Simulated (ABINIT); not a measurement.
# CsCaH3 (Pm-3m): a self-consistent loop beyond G0W0, cycle by cycle, part 3 of 3

How far does self-consistency move the gap of CsCaH3 (Pm-3m)?

ABINIT 10.8.3; LDA and many-body steps on it, plane waves. Known limits of the many-body steps: not at the basis limit; no spin-orbit coupling; coarse k mesh.

So far. Step 11 (Self-consistent COHSEX, cycle 3): Against the cycle before, the gap moves by +0.100 eV.

**13. Screening, 2×2×2 mesh, 51 bands, screening to 87.1 eV**

This step: RPA screening on LDA from quasiparticle energies and orbitals, plane waves, norm-conserving pseudopotentials.

run.abi

```
acell 3*1.0 Angstrom
rprim 
  4.621186000000 0.000000000000 0.000000000000
  0.000000000000 4.621186000000 0.000000000000
  0.000000000000 0.000000000000 4.621186000000
ntypat 3
znucl 55 20 1
natom 5
typat 1 2 3 3 3
xred 
  0.000000000000 0.000000000000 0.000000000000
  0.500000000000 0.500000000000 0.500000000000
  0.500000000000 0.000000000000 0.500000000000
  0.000000000000 0.500000000000 0.500000000000
  0.500000000000 0.500000000000 0.000000000000
pp_dirpath "pseudos"
pseudos "Cs.upf, Ca.upf, H.upf"
ecut 31
ngkpt 2 2 2
nshiftk 1
shiftk 0 0 0
kptopt 1
chksymbreak 0
istwfk *1
occopt 1
irdwfk 1
optdriver 3
nband 51
ecuteps 3.2
inclvkb 2
awtr 1
symchi 1
gwcalctyp 27
nfreqre 1
nfreqim 0
irdqps 1
nqptdm 3
qptdm 
  0.5000000000 0.0000000000 0.0000000000
  0.5000000000 0.5000000000 0.0000000000
  0.5000000000 0.5000000000 0.5000000000
indata_prefix "in"
outdata_prefix "out"
tmpdata_prefix "tmp"
```

mrgscr.stdin

```
2
merged
q0_SCR
out_SCR
1
```

Run with:

```bash
OMP_NUM_THREADS=1 mpirun -n 4 abinit run.abi > log; mrgscr < mrgscr.stdin
```

Numbers of over 12 decimals in the logs are rounded to 6 here.

The program printed:

```text
.Version 10.8.3 of ABINIT. v10.8.2 released Aug 2026.

 Symmetries : space group Pm -3 m (#221); Bravais cP (primitive cubic)
[... echo of the input left out ...]
== DATASET  1 ==================================================================
-   mpi_nproc: 4, omp_nthreads: 1 (-1 if OMP is not activated)

--- !DatasetInfo
iteration_state: {dtset: 1, }
dimensions: {natom: 5, nkpt: 4, mband: 51, nsppol: 1, nspinor: 1, nspden: 1, mpw: 5520, }
cutoff_energies: {ecut:  31.0, pawecutdg:  -1.0, }
[...]
q-point number  1        q = ( 0.500000, 0.000000, 0.000000) [r.l.u.]
--------------------------------------------------------------------------------
[... chi0 elements left out ...]
  Average fulfillment of the sum rule on Im[epsilon] for q-point    2 :     80.10  [%]

--------------------------------------------------------------------------------
  q-point number  2        q = ( 0.500000, 0.500000, 0.000000) [r.l.u.]
--------------------------------------------------------------------------------
[... chi0 elements left out ...]
  Average fulfillment of the sum rule on Im[epsilon] for q-point    3 :     74.91  [%]

 [... 1 further q-points ...]
```

It took 3.2 s on 4 MPI ranks of Arm Neoverse V2, shared host; peak memory 0.48 GiB.

Numbers from this step:

- plasma frequency: 17.53 eV
- plane waves in the screening matrix: 179

This screening reads the quasiparticle levels of the cycle before.

**14. Self-consistent COHSEX, cycle 4**

This step: self-consistent COHSEX on LDA, plane waves, norm-conserving pseudopotentials.

run.abi: that of step 13 with these lines changed.

```diff
@@ -26,14 +26,10 @@
 irdwfk 1
-optdriver 3
+optdriver 4
 nband 51
-ecuteps 3.2
-inclvkb 2
-awtr 1
-symchi 1
 gwcalctyp 27
-nfreqre 1
-nfreqim 0
-irdqps 1
-nqptdm 3
-qptdm 
+ecutsigx 31
+symsigma 0
+nkptgw 4
+kptgw 
+  0.0000000000 0.0000000000 0.0000000000
   0.5000000000 0.0000000000 0.0000000000
@@ -41,2 +37,10 @@
   0.5000000000 0.5000000000 0.5000000000
+bdgw 
+  6 23
+  6 23
+  6 23
+  6 23
+ecuteps 3.2
+irdscr 1
+irdqps 1
 indata_prefix "in"
```

Run with:

```bash
OMP_NUM_THREADS=1 mpirun -n 4 abinit run.abi > log
```

The program printed:

```text
.Version 10.8.3 of ABINIT. v10.8.2 released Aug 2026.

 Symmetries : space group Pm -3 m (#221); Bravais cP (primitive cubic)
[... echo of the input left out ...]
== DATASET  1 ==================================================================
-   mpi_nproc: 4, omp_nthreads: 1 (-1 if OMP is not activated)

--- !DatasetInfo
iteration_state: {dtset: 1, }
dimensions: {natom: 5, nkpt: 4, mband: 51, nsppol: 1, nspinor: 1, nspden: 1, mpw: 5520, }
cutoff_energies: {ecut:  31.0, pawecutdg:  -1.0, }
[...]
.  kptgw no:  2; Maximum DeltaE = (   0.015   0.000) for band index: 18
.  kptgw no:  3; Maximum DeltaE = (  -0.001  -0.000) for band index: 11
.  kptgw no:  4; Maximum DeltaE = (   0.015  -0.000) for band index: 12

== END DATASET(S) ==============================================================
================================================================================

 -outvars: echo values of variables after computation  --------
           etotal      0.0000000000E+00
            nband          51
             nkpt           4
          spgroup         221
 [... the other variables as echoed above ...]

 Calculation completed.
```

Run time: 7.6 s. Hardware: 4 MPI ranks; peak memory 0.99 GiB; 30 s of CPU time.

Numbers from this step:

| Item | Value |
| --- | --- |
| quasiparticle gap on the mesh | 6.545 eV |
| gap of the density functional on the mesh | 2.810 eV |
| k of the valence top | 0.5, 0.5, 0 |
| k of the conduction bottom | 0.5, 0.5, 0 |
| least direct quasiparticle gap on the computed points | 6.545 eV |

Against the cycle before, the gap moves by +0.014 eV.

**15. The runs together**

Times are wall times on 4 MPI ranks of Arm Neoverse V2, shared host, good to a factor of about two. A run's time includes the screening step that it read.

```
                            run   mesh  bands  screening cutoff (eV)  DFT gap (eV)  gap on the mesh (eV)  direct (eV)  ε∞ used   time
                           G0W0  2×2×2     51                   87.1         2.810                 5.047        5.047     4.33  8.9 s
self-consistent COHSEX, cycle 1  2×2×2     51                   87.1         2.810                 5.830        5.830     4.33   12 s
self-consistent COHSEX, cycle 2  2×2×2     51                   87.1         2.810                 6.431        6.431     3.12   15 s
self-consistent COHSEX, cycle 3  2×2×2     51                   87.1         2.810                 6.531        6.531     3.00   15 s
self-consistent COHSEX, cycle 4  2×2×2     51                   87.1         2.810                 6.545        6.545     2.98   15 s
```

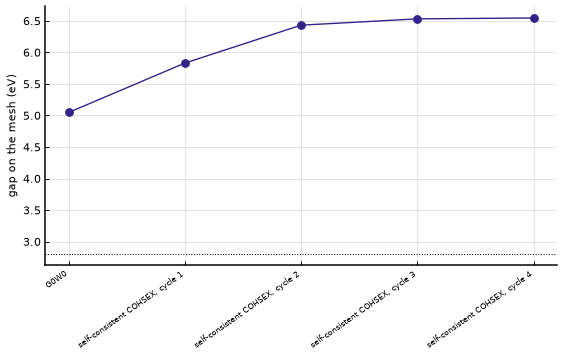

The gap through the cycles; the dotted line is the starting gap.

**16. Outcome**

| Property | Result |
| --- | --- |
| G0W0 | 5.047 eV |
| self-consistent COHSEX, cycle 1 | 5.830 eV |
| self-consistent COHSEX, cycle 2 | 6.431 eV |
| self-consistent COHSEX, cycle 3 | 6.531 eV |
| self-consistent COHSEX, cycle 4 | 6.545 eV |
| known limits | not at the basis limit; no spin-orbit coupling; coarse k mesh |

Only the bands that the input lists are updated; the others, empty or deep, keep the functional's energies or take a rigid shift. Self-consistent COHSEX ends at 6.54 eV, +1.50 eV from G0W0, after 4 cycles that took 53 s beside the first screening; the last moved the gap by 0.014 eV. Bands and cutoff are finite, so the gap is not at the basis limit. The miss can reach some tenths of an eV and take either sign; the mesh is an error of its own. The 2×2×2 mesh is coarse for this cell, which bears on the long-range parts of exchange and screening. This is the ideal cubic cell; many perovskites, halides above all, are cubic only on average, and local tilts or off-centring can widen the gap. In the updated screening the q = 0 part is built from Kohn-Sham bands under a rigid shift, the other q from the quasiparticle levels. The many-body steps are scalar-relativistic: spin-orbit coupling is not in them.

[Paths, hosts, dates, memory and timing lines, banners, echoed tables and standing remarks are left out of the program output.]

[Logs are printed without paths, hosts, clocks, repeated set-up lines and the standing remarks that a program may print on its own settings, such as how far it seeks lower states.]

[Runs of the session that timed out or met a known fault of the program may be left out.]

[Hosts, paths, dates, database ids (printed as entryN), source tags and the programs' standing remarks are cut or masked in the printed files.]

[G0W0 gaps are taken among the corrected bands and points alone; a level outside them can change the order at an edge.]

[Where the unnamed code stands beside ABINIT at settings called matched, ABINIT's density can come from a denser mesh and the files from another edition; pairs whose starting gaps differed by over 0.03 eV were left out, so agreement reads better than it is.]
